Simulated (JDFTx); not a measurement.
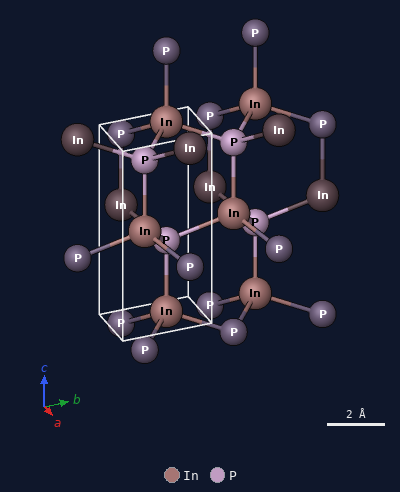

**Figure 1.** The input geometry (ball-and-stick view of the cell of the calculation, repeated 1 × 2 × 1, seen slightly off an axis; neighbours outside the cell are drawn fainter).

## InP: band-structure run

InP (P6₃mc, 4 atoms in the cell), computed with Kohn-Sham DFT of a periodic cell, PBE, PseudoDojo-SR-PBE-0.5-standard, no spin polarisation (JDFTx 1.7.0 (patched build)).

The structure derives from a Materials Project entry.

## Input
```
lattice \
    4.1681106533    -2.0840553266     0.0000000000 \
    0.0000000000     3.6096897115     0.0000000000 \
    0.0000000000     0.0000000000     6.8399900700
latt-scale 1.889726124626 1.889726124626 1.889726124626
coords-type Lattice
ion In     0.3333333333     0.6666666667     0.0001962500 1
ion In     0.6666666667     0.3333333333     0.5001962500 1
ion P      0.3333333333     0.6666666667     0.3748047500 1
ion P      0.6666666667     0.3333333333     0.8748047500 1

ion-species pseudo/In.upf
ion-species pseudo/P.upf
elec-cutoff 35 280
elec-ex-corr gga-PBE
elec-smearing Fermi 0.0018374661
elec-n-bands 25
electronic-minimize nIterations 30 energyDiffThreshold 1e-06
davidson-band-ratio 1.3
forces-output-coords Cartesian
include path.kpoints
symmetries none
fix-electron-density run.$VAR

dump-name bands.$VAR
dump End Ecomponents EigStats BandEigs Kpoints Forces
```

## File path.kpoints
```
kpoint +0.0000000000 +0.0000000000 +0.0000000000 0.020000000000
kpoint +0.0833333333 +0.0000000000 +0.0000000000 0.020000000000
kpoint +0.1666666667 +0.0000000000 +0.0000000000 0.020000000000
kpoint +0.2500000000 +0.0000000000 +0.0000000000 0.020000000000
kpoint +0.3333333333 +0.0000000000 +0.0000000000 0.020000000000
kpoint +0.4166666667 +0.0000000000 +0.0000000000 0.020000000000
kpoint +0.5000000000 +0.0000000000 +0.0000000000 0.020000000000
kpoint +0.4444444444 +0.1111111111 +0.0000000000 0.020000000000
kpoint +0.3888888889 +0.2222222222 +0.0000000000 0.020000000000
kpoint +0.3333333333 +0.3333333333 +0.0000000000 0.020000000000
kpoint +0.2916666667 +0.2916666667 +0.0000000000 0.020000000000
kpoint +0.2500000000 +0.2500000000 +0.0000000000 0.020000000000
kpoint +0.2083333333 +0.2083333333 +0.0000000000 0.020000000000
kpoint +0.1666666667 +0.1666666667 +0.0000000000 0.020000000000
kpoint +0.1250000000 +0.1250000000 +0.0000000000 0.020000000000
kpoint +0.0833333333 +0.0833333333 +0.0000000000 0.020000000000
kpoint +0.0416666667 +0.0416666667 +0.0000000000 0.020000000000
kpoint +0.0000000000 +0.0000000000 +0.0000000000 0.020000000000
kpoint +0.0000000000 +0.0000000000 +0.1666666667 0.020000000000
kpoint +0.0000000000 +0.0000000000 +0.3333333333 0.020000000000
kpoint +0.0000000000 +0.0000000000 +0.5000000000 0.020000000000
kpoint +0.0714285714 +0.0000000000 +0.5000000000 0.020000000000
kpoint +0.1428571429 +0.0000000000 +0.5000000000 0.020000000000
kpoint +0.2142857143 +0.0000000000 +0.5000000000 0.020000000000
kpoint +0.2857142857 +0.0000000000 +0.5000000000 0.020000000000
kpoint +0.3571428571 +0.0000000000 +0.5000000000 0.020000000000
kpoint +0.4285714286 +0.0000000000 +0.5000000000 0.020000000000
kpoint +0.5000000000 +0.0000000000 +0.5000000000 0.020000000000
kpoint +0.4583333333 +0.0833333333 +0.5000000000 0.020000000000
kpoint +0.4166666667 +0.1666666667 +0.5000000000 0.020000000000
kpoint +0.3750000000 +0.2500000000 +0.5000000000 0.020000000000
kpoint +0.3333333333 +0.3333333333 +0.5000000000 0.020000000000
kpoint +0.2962962963 +0.2962962963 +0.5000000000 0.020000000000
kpoint +0.2592592593 +0.2592592593 +0.5000000000 0.020000000000
kpoint +0.2222222222 +0.2222222222 +0.5000000000 0.020000000000
kpoint +0.1851851852 +0.1851851852 +0.5000000000 0.020000000000
kpoint +0.1481481481 +0.1481481481 +0.5000000000 0.020000000000
kpoint +0.1111111111 +0.1111111111 +0.5000000000 0.020000000000
kpoint +0.0740740741 +0.0740740741 +0.5000000000 0.020000000000
kpoint +0.0370370370 +0.0370370370 +0.5000000000 0.020000000000
kpoint +0.0000000000 +0.0000000000 +0.5000000000 0.020000000000
kpoint +0.5000000000 +0.0000000000 +0.5000000000 0.020000000000
kpoint +0.5000000000 +0.0000000000 +0.3333333333 0.020000000000
kpoint +0.5000000000 +0.0000000000 +0.1666666667 0.020000000000
kpoint +0.5000000000 +0.0000000000 +0.0000000000 0.020000000000
kpoint +0.3333333333 +0.3333333333 +0.0000000000 0.020000000000
kpoint +0.3333333333 +0.3333333333 +0.1250000000 0.020000000000
kpoint +0.3333333333 +0.3333333333 +0.2500000000 0.020000000000
kpoint +0.3333333333 +0.3333333333 +0.3750000000 0.020000000000
kpoint +0.3333333333 +0.3333333333 +0.5000000000 0.020000000000
```

Hardware: 1 thread of Arm Neoverse V1, 24 GiB of memory available, shared host.

Launched with:
```bash
jdftx -c 1 -i bands.in -o bands.out
```

## What the program printed
```
*************** JDFTx 1.7.0 (patched build) ***************

Input parsed successfully to the following command list (including defaults):
[... the input with its defaults ...]

---------- Initializing the Grid ----------
R =
[      7.87659     -3.93829            0  ]
[            0      6.82132            0  ]
[            0            0      12.9257  ]
unit cell volume = 694.482
G =
[   0.797704   0.460555         -0  ]
[          0   0.921109          0  ]
[          0         -0     0.4861  ]
Minimum fftbox size, Smin = [  60  60  100  ]
Chosen fftbox size, S = [  60  60  100  ]

---------- Initializing tighter grid for wavefunction operations ----------
R =
[      7.87659     -3.93829            0  ]
[            0      6.82132            0  ]
[            0            0      12.9257  ]
unit cell volume = 694.482
G =
[   0.797704   0.460555         -0  ]
[          0   0.921109          0  ]
[          0         -0     0.4861  ]
Minimum fftbox size, Smin = [  44  44  72  ]
Chosen fftbox size, S = [  48  48  72  ]

---------- Exchange Correlation functional ----------
Initalized PBE GGA exchange.
Initalized PBE GGA correlation.

---------- Setting up pseudopotentials ----------
Width of ionic core gaussian charges (only for fluid interactions / plotting) set to 0

Reading pseudopotential file 'pseudo/In.upf':
  'In' pseudopotential, 'PBE' functional
  Generated using ONCVPSP code by D. R. Hamann
  13 valence electrons, 3 orbitals, 6 projectors, 1001 radial grid points, with lMax = 2
    4D    l: 2   occupation: 10.0   eigenvalue: -0.684392
    5S    l: 0   occupation:  2.0   eigenvalue: -0.301765
    5P    l: 1   occupation:  1.0   eigenvalue: -0.092561
  Core radius for overlap checks: 2.17 bohrs.

Reading pseudopotential file 'pseudo/P.upf':
  'P' pseudopotential, 'PBE' functional
  Generated using ONCVPSP code by D. R. Hamann
  5 valence electrons, 2 orbitals, 6 projectors, 1001 radial grid points, with lMax = 2
    3S    l: 0   occupation:  2.0   eigenvalue: -0.513364
    3P    l: 1   occupation:  3.0   eigenvalue: -0.202372
  Core radius for overlap checks: 1.66 bohrs.

Initialized 2 species with 4 total atoms.

Folded 50 k-points by 1x1x1 to 50 k-points.

---------- Setting up k-points, bands, fillings ----------
No reducable k-points.
Computing the number of bands and number of electrons
Calculating initial fillings.
nElectrons:  36.000000   nBands: 25   nStates: 50

----- Setting up reduced wavefunction bases (one per k-point) -----
average nbasis = 6868.080 , ideal nbasis = 6868.426

---------- Setting up ewald sum ----------
Optimum gaussian width for ewald sums = 2.804059 bohr.
Real space sum over 1089 unit cells with max indices [  5  5  4  ]
Reciprocal space sum over 2873 terms with max indices [  6  6  8  ]

---------- Allocating electronic variables ----------
Reading n from file 'run.n' ... done
Initializing wave functions:  linear combination of atomic orbitals

----------- Band structure minimization -------------
Minimization will be done independently for each quantum number.

---- Minimization of quantum number:     0  [ +0.0000000 +0.0000000 +0.0000000 ]  0.040000000 ----
BandDavidson: Iter:   0  Eband: +0.054576382597119
BandDavidson: Iter:   1  Eband: +0.041925413677126  dEband: -1.265097e-02
BandDavidson: Iter:   2  Eband: +0.039905758145870  dEband: -2.019656e-03
BandDavidson: Iter:   3  Eband: +0.039485711964350  dEband: -4.200462e-04
[... 827 lines of inner loops ...]
BandDavidson: Iter:  11  Eband: +0.036746275121110  dEband: -1.452125e-06
BandDavidson: Iter:  12  Eband: +0.036745401102360  dEband: -8.740187e-07
BandDavidson: Converged (dEband<1.000000e-06)
	FillingsUpdate:  mu: +0.266687961  nElectrons: 36.000000
WARNING: these k-points are no uniform mesh, so that mu and the fillings of partly filled bands are only those of these points: take mu from the calculation that made the density or potential.

Dumping 'bands.eigStats' ...
	eMin: -0.275417 at state 44 ( [ +0.500000 +0.000000 +0.000000 ] spin 0 )
	HOMO: +0.253839 at state 0 ( [ +0.000000 +0.000000 +0.000000 ] spin 0 )
	mu  : +0.266688
	LUMO: +0.277756 at state 0 ( [ +0.000000 +0.000000 +0.000000 ] spin 0 )
	eMax: +0.543020 at state 43 ( [ +0.500000 +0.000000 +0.166667 ] spin 0 )
	HOMO-LUMO gap: +0.023917
	Optical gap  : +0.023917 at state 0 ( [ +0.000000 +0.000000 +0.000000 ] spin 0 )
Done!
```

## Key numbers

- outcome: converged
- space group (tolerance 0.01 Å): P6₃mc (186)
- electrons treated: 36
- Fermi energy of the self-consistent step: 7.254 eV
- gap on the band path: 0.65 eV
- wall time: 2.5 min
- peak memory: 0.22 GiB
